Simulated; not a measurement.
**InP: single-point calculation**

InP (F-43m, 2 atoms in the cell), computed with DFT PBE, scalar-relativistic, plane waves, PAW, no spin polarisation.

The structure derives from a Materials Project entry. Figures and captions count atoms from 1; the log counts them from 0 in places.

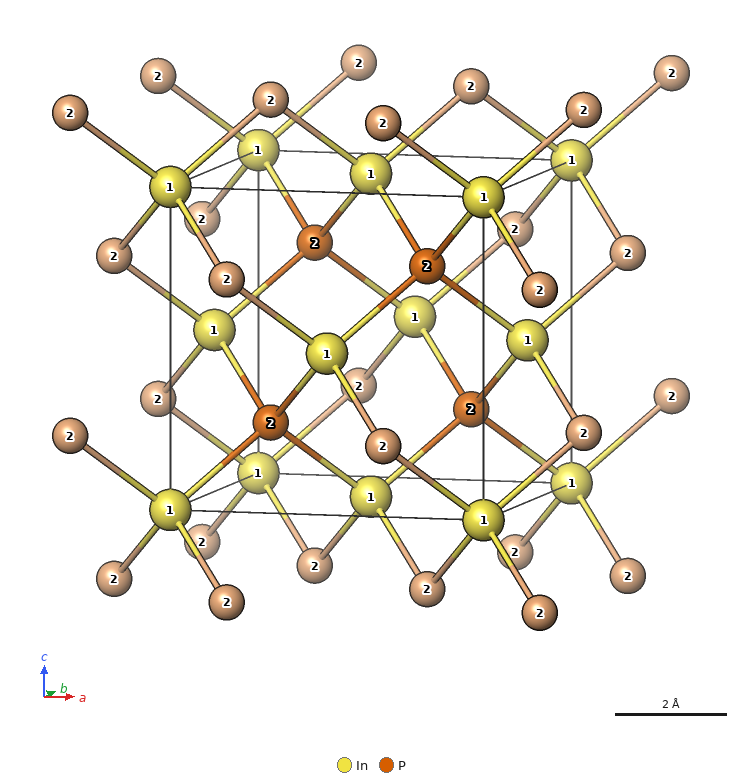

Figure 1. The structure as given in the input (ball-and-stick view of the cell 4 times as large as that of the calculation, set on its symmetry axes, seen slightly off an axis; neighbours outside the cell are drawn fainter; atoms are numbered from 1 in the order of the input).

### The input
```yaml
crystal:
  lattice:
    - [0.0, 2.95197639, 2.95197639]
    - [2.95197639, 0.0, 2.95197639]
    - [2.95197639, 2.95197639, 0.0]
  atoms:
    - { symbol: In, position: [0.0, 0.0, 0.0] }
    - { symbol: P, position: [0.75, 0.75, 0.75] }
basis:
  ecutwfc: 420
kpoints:
  mp_grid: { grid: [6, 6, 6] }
hamiltonian:
  xc: pbe
scf:
  occupations: { method: gaussian, width: 0.1 }
output:
  forces: true
  stress: true
  eigenvalues: true
```

Command:
```bash
dft run input.yaml --threads 8 --pin off --max-ram 20480MiB --backend cpu --events-out ev --progress --plain --runs-dir out
```

### Log
```
Engine: dft, x86_64-unknown-linux-gnu
Pseudopotentials: kind: paw
Pseudopotential: In, paw, valence charge 13, recommended cutoff 420 eV (normal), In.paw
Pseudopotential: P, paw, valence charge 5, recommended cutoff 420 eV (normal), P.paw
Functional definition: PBE
  parameter kappa = 0.804
  parameter beta = 0.06672455060314922
  exchange = pbe_x(kappa = kappa, mu = beta*pi^2/3)
  correlation = pbe_c(beta = beta)
Crystal: 2 atoms, lattice volume = 51.448 Å³
Basis set: ecut = 420 eV, 965 PW (Γ), exchange–correlation on 60×60×60 points (8 copies of the dense FFT grid, shifted against one another)
Bands: 13, of which v1, the nominal top of the filled ones, is band 9 counted from 1 (8 counted from 0)
Symmetry: 24 space group operations
Space group: F-43m (ITA 216), of the structure as read, at distance tolerance 3.7e-5 Å
k-points: 16 of 216 (time reversal used)
Non-local potential: In, projectors of the file, l = 0: 2, l = 1: 2, l = 2: 2, l = 3: 2
Non-local potential: P, projectors of the file, l = 0: 2, l = 1: 2, l = 2: 2
PAW form: soft (Blöchl's): semilocal exchange-correlation on the pseudo side does not see the compensation charge
PAW one-centre angular grid: In, 590 points (default); XC on 64 Gauss nodes
PAW one-centre angular grid: P, 110 points (default); XC on 64 Gauss nodes
Initial density: superposition of atomic densities (neutral atoms: chi_scale 0, normalization atom), corrected by the library's trained network
Initial wavefunctions: pseudopotential atomic-orbital guess
Functional: x = pbe(κ = 0.804, μ = 0.2195149727645171), c = pbe(β = 0.06672455060314922)
SCF iter   1: F=—  HF=-6353.990029 eV  |F-HF|=—  |Δ(HF+E_count)|=         —  Δρ=1.75e-3  dr2=3.29e-3  ethr=1.77e-3  ⟨swp⟩=6.2  Hψ=1373  notcnv=0
preconditioner: auto → none  [insulator: Δε(μ)=0.582 eV  Ē_g=14.660 eV  σ=0.100 eV  W_gap=1.00  n_scr=14 (ndim 8)  ℏωp=22.0 eV  f_vac=0.023  D(μ)=0.00/eV (n_scr^D=0)  ε∞_Penn≈3.2]
SCF iter   2: F=—  HF=-6353.988156 eV  |F-HF|=—  |Δ(HF+E_count)|=   1.87e-3  Δρ=1.13e-3  dr2=6.55e-4  ethr=1.83e-5  ⟨swp⟩=2.0  Hψ=480  notcnv=0
SCF iter   3: F=—  HF=-6353.987975 eV  |F-HF|=—  |Δ(HF+E_count)|=   1.81e-4  Δρ=3.50e-4  dr2=6.21e-5  ethr=3.64e-6  ⟨swp⟩=2.0  Hψ=350  notcnv=0
SCF iter   4: F=—  HF=-6353.988020 eV  |F-HF|=—  |Δ(HF+E_count)|=   4.49e-5  Δρ=1.36e-4  dr2=7.00e-6  ethr=3.45e-7  ⟨swp⟩=2.0  Hψ=352  notcnv=0
SCF iter   5: F=—  HF=-6353.988020 eV  |F-HF|=—  |Δ(HF+E_count)|=   3.74e-7  Δρ=4.25e-5  dr2=1.16e-6  ethr=3.89e-8  ⟨swp⟩=2.0  Hψ=357  notcnv=0
SCF iter   6: F=-6353.988020 eV  HF=-6353.988020 eV  |F-HF|=8.13e-9  |Δ(HF+E_count)|=   1.56e-7  Δρ=6.43e-6  dr2=3.27e-8  ethr=5.56e-10  ⟨swp⟩=5.2  Hψ=1172  notcnv=0
SCF 1 converged in 6 iterations: F = -6353.988020 eV  dr2 = 3.27e-8
  greatest PAW one-centre occupation: 0.981 electrons in one spin orbital (limit 2), on the In atom at site 0 (counted from 0), in its partial waves of l = 2
```

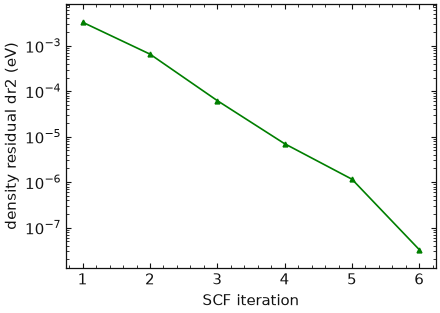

Figure 2. Convergence of the self-consistent field: density residual dr2 against the SCF iteration. The residual falls at every step.

```
SCF converged after 6 iterations
Free energy (F): -6353.988020 eV
Harris-Foulkes:  -6353.988020 eV  (|F-HF|=8.13e-9)
Internal energy: -6353.988020 eV  (E = F + TS)
E sigma→0 (E₀):  -6353.988020 eV
Entropy (-TS):   -0.000000 eV (-0.000 meV/atom)
Fermi energy:    7.033138 eV
--- Per-component energies (eV) ---
  E_band       = -56.080042
  E_kinetic    = 313.131640
  E_local      = -1411.516166  (includes V_loc(G=0)·N_el)
  E_nonlocal   = 401.407514
  E_hartree    = 556.426779
  E_xc         = -276.388913
  E_vxc        = -159.588468  (∫ρ·V_xc dr)
  E_paw        = -4725.221585  (= ΣΔE_a)
  E_vpaw       = -312.371140  (= ΣTr[D̂ρ^β])
  E_aug_tail   = 0.000029  (compensation charges beyond the density's cutoff)
  E_ewald      = -1211.827319
  E_smearing   = -0.000000  (= −TS)
  E_closure    = -0.000000  (closes the sum)
  Σ components = -6353.988020   (vs F -6353.988020, Δ=0.00e0)
--- Forces (eV/Å), atoms counted from 1 ---
  atom   1  In    -0.00000000     0.00000000     0.00000000
  atom   2  P      0.00000000    -0.00000000     0.00000000
  max |Σ_I F_I| component: 1.30e-16 eV/Å
--- Stress (GPa, compression-positive) ---
        1.771934       0.000000       0.000000
        0.000000       1.771934       0.000000
       -0.000000       0.000000       1.771934
  P = ⅓ Tr σ = 1.7719 GPa (17.719 kbar)
--- Band table (eV; the first three rows and the last of 16) ---
  k-point 0: bands = ["-7.4244", "-7.4244", "-7.4244", "-7.2832", "-7.2832", "-4.6422", "6.7275", "6.7275", "6.7275", "7.3211", "10.8124", "10.8124", "10.8124"]
  k-point 1: bands = ["-7.4533", "-7.4129", "-7.4129", "-7.2828", "-7.2828", "-4.3399", "4.5562", "6.4340", "6.4340", "8.4511", "11.1855", "11.2398", "11.2398"]
  k-point 2: bands = ["-7.5075", "-7.3945", "-7.3945", "-7.2768", "-7.2768", "-3.5621", "2.2364", "5.9766", "5.9766", "8.3272", "11.5804", "11.5804", "12.9257"]
  k-point 15: bands = ["-7.5734", "-7.3574", "-7.3347", "-7.3091", "-7.2629", "-2.3057", "1.1754", "4.0073", "4.0365", "10.0150", "10.3055", "13.4513", "13.7514"]
```

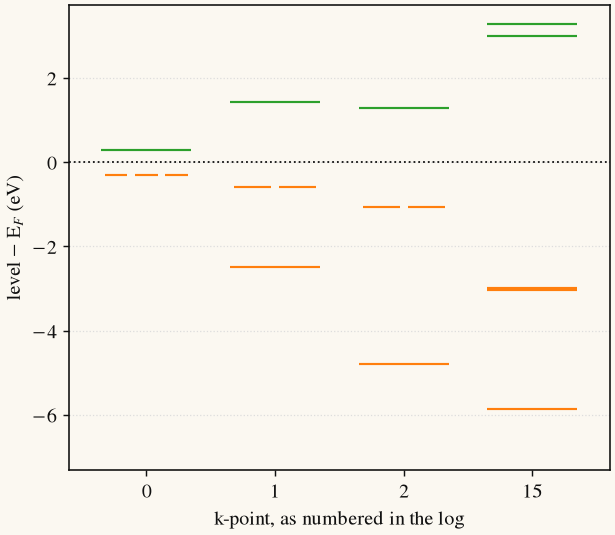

Figure 3. Kohn–Sham levels near the Fermi level (dotted) at the few k-points that the log prints; levels within 0.02 eV of each other stand side by side. Among these points the highest filled and lowest empty levels are 0.59 eV apart, which is the gap on the mesh.

### Key numbers

```csv
quantity,value
outcome,converged
space group (tolerance 0.01 Å),F-43m (216)
electrons treated,18
free energy,−6353.9880 eV
Fermi energy,7.033 eV
gap on the k-point mesh,0.59 eV
pressure,1.77 GPa
largest force (length of the vector),under 0.001 eV/Å
hardware,"8 threads of AMD EPYC (Zen 5), 32 GiB of memory available, shared host"
peak memory,0.41 GiB
```

The PBE single point behind this (2 atoms in its input) needed 0.18 s of wall time on 8 threads of AMD EPYC 9R45 (Zen 5). The machine was shared with other jobs. The program was a development build.
